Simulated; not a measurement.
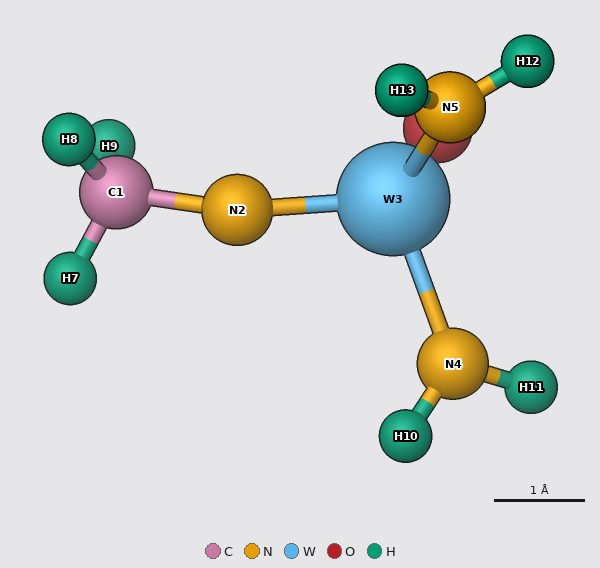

Fig. 1: The starting structure (ball-and-stick view, seen at a tilt; atoms are numbered from 1 in the order of the input). Sticks mark near contacts. Bond lengths as drawn: C–H 1.10 Å, C–N 1.42 Å, H–N 1.01 Å, N–W 1.76 to 1.96 Å and O–W 1.72 Å.

# Molecular dynamics, with input and output: CH₇N₃OW (part 1 of 2)

The run: molecular dynamics of CH₇N₃OW, SMILES C[N]=[W]([NH2])([NH2])=[O]. Method and program: UKS BLYP/def2-SVP.

The geometry comes from this level: PBE0-D4/def2-TZVP. Figures and captions count atoms from 1; the log counts them from 0 in places.

The input:
```yaml
crystal:
  periodic: [false, false, false]
  atoms:
    - {symbol: C, position_ang: [-0.645627, -1.636039, 1.571473]}
    - {symbol: N, position_ang: [-0.116064, -0.719289, 0.625927]}
    - {symbol: W, position_ang: [-0.181542, 0.656841, -0.461872]}
    - {symbol: N, position_ang: [0.232272, -0.046302, -2.240693]}
    - {symbol: N, position_ang: [1.164805, 1.919180, 0.189094]}
    - {symbol: O, position_ang: [-1.707399, 1.443687, -0.512733]}
    - {symbol: H, position_ang: [-0.571395, -2.660088, 1.189230]}
    - {symbol: H, position_ang: [-0.071828, -1.592926, 2.503774]}
    - {symbol: H, position_ang: [-1.696300, -1.431671, 1.804986]}
    - {symbol: H, position_ang: [0.633605, -0.950642, -2.425645]}
    - {symbol: H, position_ang: [-0.058646, 0.409006, -3.092090]}
    - {symbol: H, position_ang: [1.127980, 2.908401, -0.003060]}
    - {symbol: H, position_ang: [1.890139, 1.699822, 0.851608]}
basis:
  gaussian: {orbitals: def2-SVP}
magnetization: {spin_polarized: true, initial_magnetization: 0}
hamiltonian: {xc: {name: BLYP}}
md: {timestep: 1 fs, n_steps: 30, ensemble: nve, temperature: 300, initial_velocities: maxwell_boltzmann, seed: 748}
```

Hardware: 4 threads of Arm Neoverse V1, 23 GiB of memory available, shared host.

Launched with:
```bash
dft run in.yaml --threads 4 --pin off --events-out ev --progress --plain --max-ram 11315MiB
```

Log:
```
Functional definition: BLYP
  name "BLYP"
  cite "Becke, Phys. Rev. A 38, 3098 (1988) doi:10.1103/PhysRevA.38.3098"
  cite "Lee, Yang & Parr, Phys. Rev. B 37, 785 (1988) doi:10.1103/PhysRevB.37.785"
  parameter beta = 0.0042
  parameter a = 0.04918
  parameter b = 0.132
  parameter c = 0.2533
  parameter d = 0.349
  exchange = b88_x(beta = beta)
  correlation = lyp_c(a = a, b = b, c = c, d = d)
1530 factors; their error is unknown
mean field evaluation 1: about -9454.0957 eV, gradient 9.4e1 eV
mean field evaluation 2: about -9217.9544 eV, gradient 2.3e2 eV
mean field evaluation 4: about -9486.8408 eV, gradient 2.6e1 eV
mean field evaluation 8: about -9489.4670 eV, gradient 1.5e0 eV
mean field evaluation 16: about -9489.3985 eV, gradient 7.1e-3 eV
mean field -9489.39848129 eV, -348.7289620421 hartree, gradient 3.2e-5 eV, S^2 0.000000; 0 other end points of the search recorded, 0 dependent functions left out
the calculation of the forces begins
reference -9489.39893010 eV, -348.7289785354 hartree; 28, 28 occupied and 109, 109 virtual orbitals, 1530 factors
md step     0: t =     0.00 fs  T =   300.0 K  F+E_penalty+E_count = -9489.39848129 eV  E_kin = 0.426558 eV  conserved = -9488.97192329 eV  (38 SCF iters)
these checks for a lower state are left out or cut short: starts, cluster_reference, orbital_swaps, neighbouring_geometries, increment
1530 factors; their error is unknown
mean field -9489.37157622 eV, -348.7279732989 hartree, gradient 1.7e-5 eV, S^2 0.000000; 0 other end points of the search recorded, 0 dependent functions left out
the calculation of the forces begins
reference -9489.37202479 eV, -348.7279897838 hartree; 28, 28 occupied and 109, 109 virtual orbitals, 1530 factors
md step     1: t =     1.00 fs  T =   284.5 K  F+E_penalty+E_count = -9489.37157622 eV  E_kin = 0.404523 eV  conserved = -9488.96705352 eV  (38 SCF iters)
[... from here on the SCF iterations and repeated set-up lines of each step are left out, up to the last step ...]
md step     2: t =     2.00 fs  T =   274.4 K  F+E_penalty+E_count = -9489.35570742 eV  E_kin = 0.390202 eV  conserved = -9488.96550572 eV  (37 SCF iters)
md step     3: t =     3.00 fs  T =   282.0 K  F+E_penalty+E_count = -9489.37138732 eV  E_kin = 0.400945 eV  conserved = -9488.97044190 eV  (37 SCF iters)
md step     4: t =     4.00 fs  T =   270.5 K  F+E_penalty+E_count = -9489.35461618 eV  E_kin = 0.384665 eV  conserved = -9488.96995120 eV  (36 SCF iters)
md step     5: t =     5.00 fs  T =   240.0 K  F+E_penalty+E_count = -9489.30679045 eV  E_kin = 0.341284 eV  conserved = -9488.96550623 eV  (37 SCF iters)
md step     6: t =     6.00 fs  T =   228.2 K  F+E_penalty+E_count = -9489.28866192 eV  E_kin = 0.324487 eV  conserved = -9488.96417519 eV  (37 SCF iters)
md step     7: t =     7.00 fs  T =   248.7 K  F+E_penalty+E_count = -9489.32064224 eV  E_kin = 0.353598 eV  conserved = -9488.96704378 eV  (38 SCF iters)
md step     8: t =     8.00 fs  T =   274.4 K  F+E_penalty+E_count = -9489.36088022 eV  E_kin = 0.390137 eV  conserved = -9488.97074301 eV  (37 SCF iters)
md step     9: t =     9.00 fs  T =   270.6 K  F+E_penalty+E_count = -9489.35569686 eV  E_kin = 0.384690 eV  conserved = -9488.97100698 eV  (38 SCF iters)
md step    10: t =    10.00 fs  T =   239.6 K  F+E_penalty+E_count = -9489.30657835 eV  E_kin = 0.340691 eV  conserved = -9488.96588758 eV  (39 SCF iters)
md step    11: t =    11.00 fs  T =   230.5 K  F+E_penalty+E_count = -9489.29054830 eV  E_kin = 0.327699 eV  conserved = -9488.96284947 eV  (39 SCF iters)
md step    12: t =    12.00 fs  T =   263.7 K  F+E_penalty+E_count = -9489.34507286 eV  E_kin = 0.375006 eV  conserved = -9488.97006663 eV  (38 SCF iters)
md step    13: t =    13.00 fs  T =   279.0 K  F+E_penalty+E_count = -9489.37102484 eV  E_kin = 0.396640 eV  conserved = -9488.97438520 eV  (38 SCF iters)
md step    14: t =    14.00 fs  T =   234.4 K  F+E_penalty+E_count = -9489.30253479 eV  E_kin = 0.333307 eV  conserved = -9488.96922785 eV  (39 SCF iters)
md step    15: t =    15.00 fs  T =   172.2 K  F+E_penalty+E_count = -9489.20787576 eV  E_kin = 0.244783 eV  conserved = -9488.96309302 eV  (39 SCF iters)
md step    16: t =    16.00 fs  T =   151.8 K  F+E_penalty+E_count = -9489.17811997 eV  E_kin = 0.215906 eV  conserved = -9488.96221444 eV  (38 SCF iters)
md step    17: t =    17.00 fs  T =   183.0 K  F+E_penalty+E_count = -9489.22716397 eV  E_kin = 0.260255 eV  conserved = -9488.96690853 eV  (39 SCF iters)
md step    18: t =    18.00 fs  T =   218.9 K  F+E_penalty+E_count = -9489.28412371 eV  E_kin = 0.311283 eV  conserved = -9488.97284060 eV  (38 SCF iters)
md step    19: t =    19.00 fs  T =   206.1 K  F+E_penalty+E_count = -9489.26521436 eV  E_kin = 0.293021 eV  conserved = -9488.97219302 eV  (38 SCF iters)
md step    20: t =    20.00 fs  T =   158.6 K  F+E_penalty+E_count = -9489.18902743 eV  E_kin = 0.225477 eV  conserved = -9488.96355081 eV  (40 SCF iters)
md step    21: t =    21.00 fs  T =   151.5 K  F+E_penalty+E_count = -9489.17763113 eV  E_kin = 0.215350 eV  conserved = -9488.96228129 eV  (38 SCF iters)
md step    22: t =    22.00 fs  T =   195.4 K  F+E_penalty+E_count = -9489.24847994 eV  E_kin = 0.277801 eV  conserved = -9488.97067871 eV  (38 SCF iters)
md step    23: t =    23.00 fs  T =   219.6 K  F+E_penalty+E_count = -9489.28535408 eV  E_kin = 0.312262 eV  conserved = -9488.97309167 eV  (38 SCF iters)
md step    24: t =    24.00 fs  T =   194.1 K  F+E_penalty+E_count = -9489.24465155 eV  E_kin = 0.276004 eV  conserved = -9488.96864790 eV  (38 SCF iters)
md step    25: t =    25.00 fs  T =   156.5 K  F+E_penalty+E_count = -9489.18686655 eV  E_kin = 0.222585 eV  conserved = -9488.96428184 eV  (39 SCF iters)
md step    26: t =    26.00 fs  T =   149.9 K  F+E_penalty+E_count = -9489.17725413 eV  E_kin = 0.213117 eV  conserved = -9488.96413697 eV  (39 SCF iters)
md step    27: t =    27.00 fs  T =   175.5 K  F+E_penalty+E_count = -9489.21779379 eV  E_kin = 0.249527 eV  conserved = -9488.96826658 eV  (39 SCF iters)
md step    28: t =    28.00 fs  T =   194.6 K  F+E_penalty+E_count = -9489.24846915 eV  E_kin = 0.276760 eV  conserved = -9488.97170876 eV  (38 SCF iters)
md step    29: t =    29.00 fs  T =   182.0 K  F+E_penalty+E_count = -9489.22662368 eV  E_kin = 0.258816 eV  conserved = -9488.96780771 eV  (38 SCF iters)
these checks for a lower state are left out or cut short: starts, cluster_reference, orbital_swaps, neighbouring_geometries, increment
1530 factors; their error is unknown
mean field evaluation 256: about -9489.2891 eV, gradient 2.5e-2 eV
mean field -9489.21138796 eV, -348.7220864889 hartree, gradient 2.7e-5 eV, S^2 0.000000; 0 other end points of the search recorded, 0 dependent functions left out
the calculation of the forces begins
reference -9489.21183649 eV, -348.7221029721 hartree; 28, 28 occupied and 109, 109 virtual orbitals, 1530 factors
1530 factors; their error is unknown
mean field -9489.21138796 eV, -348.7220864889 hartree, gradient 2.9e-5 eV, S^2 0.000000; 1 other end points of the search recorded, 0 dependent functions left out
the calculation of the forces begins
reference -9489.21183649 eV, -348.7221029721 hartree; 28, 28 occupied and 109, 109 virtual orbitals, 1530 factors
md step    30: t =    30.00 fs  T =   174.4 K  F+E_penalty+E_count = -9489.21138796 eV  E_kin = 0.247982 eV  conserved = -9488.96340597 eV  (39 SCF iters)
```

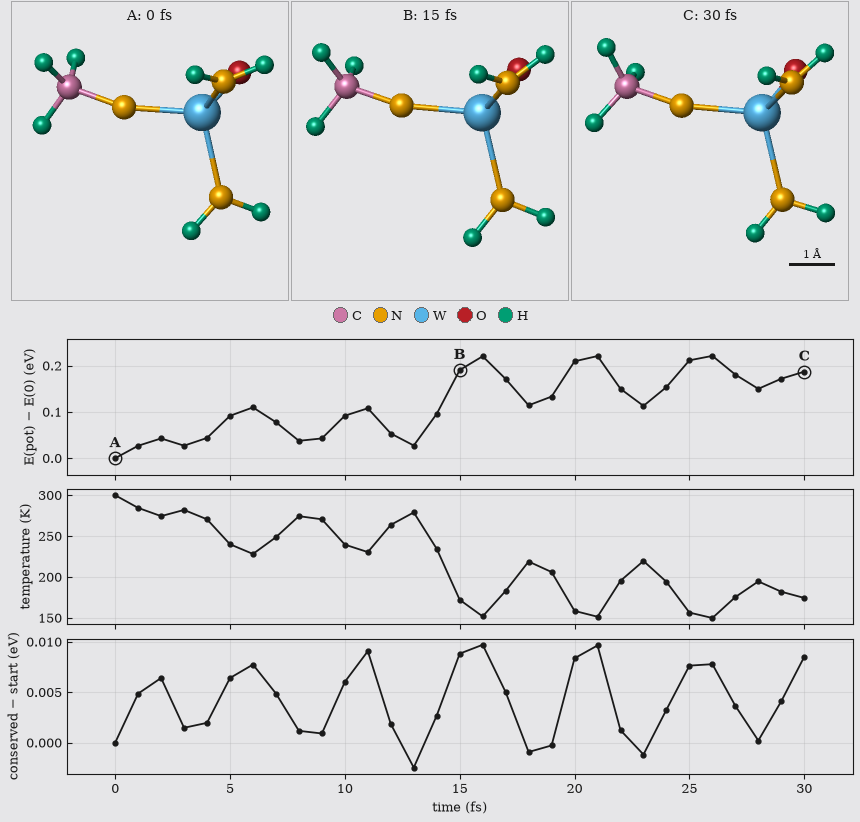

Fig. 2: Frames of the molecular dynamics (ball-and-stick, seen at a tilt) above the curves, on which the letters mark them. The trajectory kept here has 31 frames over 30 fs. The temperature starts at 300 K, ranges from 150 to 300 K and averages 180 K over the second half. The potential energy ends 0.187 eV above its first value. The conserved quantity stays within 0.012 eV. After an unweighted best fit of the last frame on the first, the root-mean-square displacement is 0.26 Å.

```
Total energy: -9489.21183649 eV, -348.7221029721 hartree
Atom 0 at    -0.780771    -1.716060     1.584535 Å, force     0.202964     1.133357    -0.235757 eV/Å
Atom 1 at    -0.122354    -0.746913     0.685070 Å, force    -0.343840    -0.142383    -0.263356 eV/Å
Atom 2 at    -0.171860     0.655544    -0.461268 Å, force     2.496582    -1.100048     0.616223 eV/Å
Atom 3 at     0.218203    -0.051912    -2.307020 Å, force    -0.734057     2.441853     1.601169 eV/Å
Atom 4 at     1.191971     2.064547     0.072159 Å, force    -0.374757    -1.327732    -0.205245 eV/Å
Atom 5 at    -1.700763     1.400792    -0.416046 Å, force    -2.048662     1.042004    -0.154451 eV/Å
Atom 6 at    -0.374290    -2.715924     1.377986 Å, force    -0.041715    -0.405553    -0.097392 eV/Å
Atom 7 at    -0.537199    -1.487015     2.649426 Å, force     0.021459     0.048007    -0.118838 eV/Å
Atom 8 at    -1.899597    -1.711106     1.494008 Å, force     0.334052    -0.060875    -0.095029 eV/Å
Atom 9 at     0.468458    -0.955287    -2.557643 Å, force     0.691227    -2.470693    -0.715763 eV/Å
Atom 10 at     0.271394     0.596190    -3.088406 Å, force    -0.071700     0.143617    -0.400826 eV/Å
Atom 11 at     0.987513     3.035422     0.185571 Å, force    -0.711003     1.306403    -0.223782 eV/Å
Atom 12 at     1.981804     1.932363     0.692103 Å, force     0.579451    -0.607957     0.293049 eV/Å
Dipole moment:     0.453431    -0.103351    -0.012200 e Å
```

Trajectory as extended XYZ (Å, eV, eV/Å), 16 of the 31 frames kept, from step=0 to step=30:
```
13
Properties=species:S:1:pos:R:3:forces:R:3 step=0 time_fs=0.0 energy=-9489.39848 temperature=300.0
C    -0.6456   -1.6360    1.5715   -0.0050   0.0538  -0.0436
N    -0.1161   -0.7193    0.6259    0.3491  -0.8707   0.5739
W    -0.1815    0.6568   -0.4619    0.8413   0.3143  -0.5791
N     0.2323   -0.0463   -2.2407    0.0360   0.0006   0.0929
N     1.1648    1.9192    0.1891   -0.0085  -0.0966  -0.0246
O    -1.7074    1.4437   -0.5127   -1.7003   0.8564  -0.0405
H    -0.5714   -2.6601    1.1892    0.0142  -0.5753  -0.1391
H    -0.0718   -1.5929    2.5038    0.2682  -0.0341   0.5267
H    -1.6963   -1.4317    1.8050   -0.5783   0.0428   0.1850
H     0.6336   -0.9506   -2.4256    0.3261  -0.6680  -0.2298
H    -0.0586    0.4090   -3.0921   -0.1777   0.3092  -0.6802
H     1.1280    2.9084   -0.0031    0.0347   0.7561  -0.1274
H     1.8901    1.6998    0.8516    0.6000  -0.0884   0.4858
13
Properties=species:S:1:pos:R:3:forces:R:3 step=2 time_fs=2.0 energy=-9489.35571 temperature=274.4
C    -0.6485   -1.6444    1.5725   -0.4021  -0.5912   0.3706
N    -0.1216   -0.7182    0.6342    0.5662  -0.8897   0.4964
W    -0.1794    0.6570   -0.4616    0.1746   0.2524  -0.6698
N     0.2320   -0.0496   -2.2514   -0.8521   1.9462   0.3279
N     1.1631    1.9200    0.1742    0.5066  -0.0360   0.3651
O    -1.7185    1.4447   -0.5055   -1.0842   0.5656  -0.0283
H    -0.5646   -2.7132    1.1868   -0.0777   0.6714   0.3002
H    -0.1146   -1.5951    2.5650   -0.1086  -0.0420  -0.4158
H    -1.7259   -1.4066    1.7623    0.0935  -0.3375   0.1263
H     0.6116   -0.9295   -2.4178    1.0038  -2.2657  -0.6178
H    -0.0309    0.4399   -3.1060   -0.0105   0.0206  -0.2595
H     1.1045    2.9143    0.0453   -0.1850   1.0023  -0.3094
H     1.8957    1.7493    0.8533    0.3756  -0.2964   0.3140
13
Properties=species:S:1:pos:R:3:forces:R:3 step=4 time_fs=4.0 energy=-9489.35462 temperature=270.5
C    -0.6526   -1.6546    1.5746   -0.8882  -0.5831   0.6853
N    -0.1256   -0.7195    0.6437    0.7260  -0.7611   0.3187
W    -0.1772    0.6572   -0.4614   -0.5648   0.1548  -0.6366
N     0.2297   -0.0485   -2.2613   -0.0143  -0.0181  -0.4370
N     1.1627    1.9211    0.1604    1.2947   1.4861   1.0332
O    -1.7323    1.4471   -0.4984   -0.3761   0.2340  -0.0142
H    -0.5607   -2.7427    1.1950   -0.1012   1.0986   0.4099
H    -0.1609   -1.5989    2.6115   -0.2301  -0.0350  -0.9613
H    -1.7525   -1.3942    1.7247    0.5817  -0.6157   0.1318
H     0.6227   -0.9826   -2.4313   -0.0701   0.2259  -0.2340
H    -0.0034    0.4712   -3.1295    0.1896  -0.4405   0.3480
H     1.0745    2.9538    0.0824   -0.1822  -0.4426  -0.2602
H     1.9143    1.7880    0.8656   -0.3649  -0.3034  -0.3834
```
